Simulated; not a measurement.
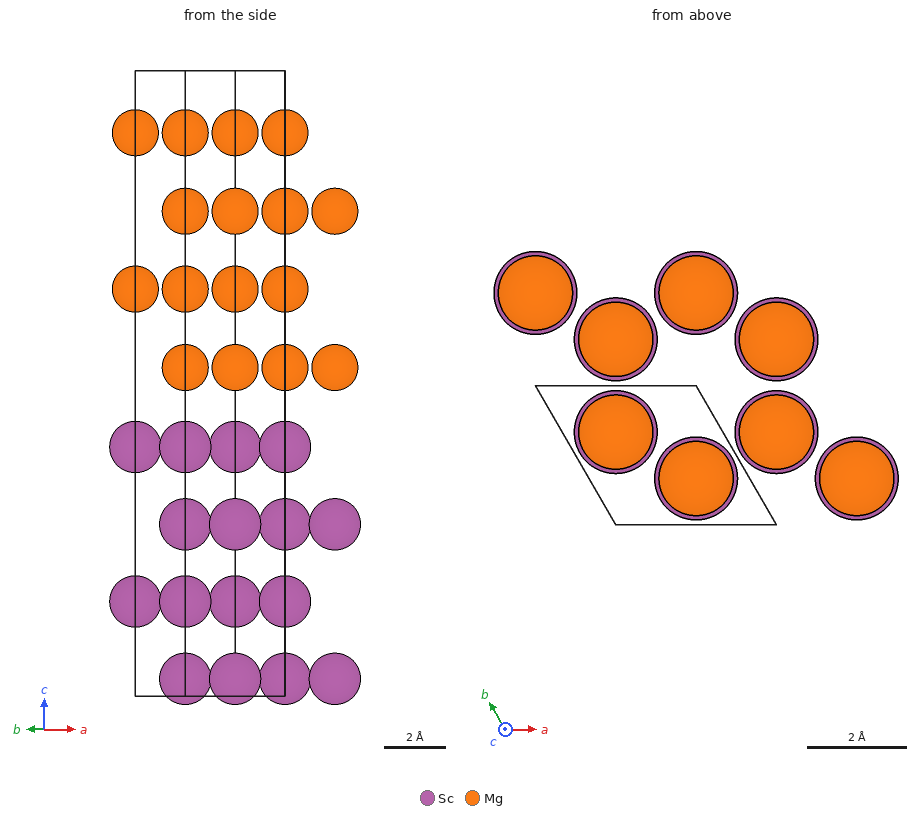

A spheres-only picture of a periodic stack of two materials, seen from the side and from above; the box is the simulation cell in a reduced setting, and 2×2 cells are drawn in the plane (a layer on the cell's face shows at both ends).

Question: What is joined to what, and on which faces?

Answer: Sc (0 0 1) (P6_3/mmc, 4 atoms) and Mg (0 0 1) (P6_3/mmc, 4 atoms).

Question: Give the in-plane cell and the period of the stack.

Answer: The in-plane vectors are 3.28 and 3.28 Å long, those of Sc, to which Mg is strained; the stack repeats after 20.6 Å.

The atoms and the stacking vector were relaxed with the program, DFT PBEsol, scalar-relativistic, plane waves, PAW, the in-plane cell held. The two parents, named as they started, are listed structures, not always the stable forms, and thin layers can change their stacking on relaxation.

The PBEsol cell relaxation behind this (8 atoms in its input) took 55 s of wall time on one thread (processor not recorded). The program was a development build.
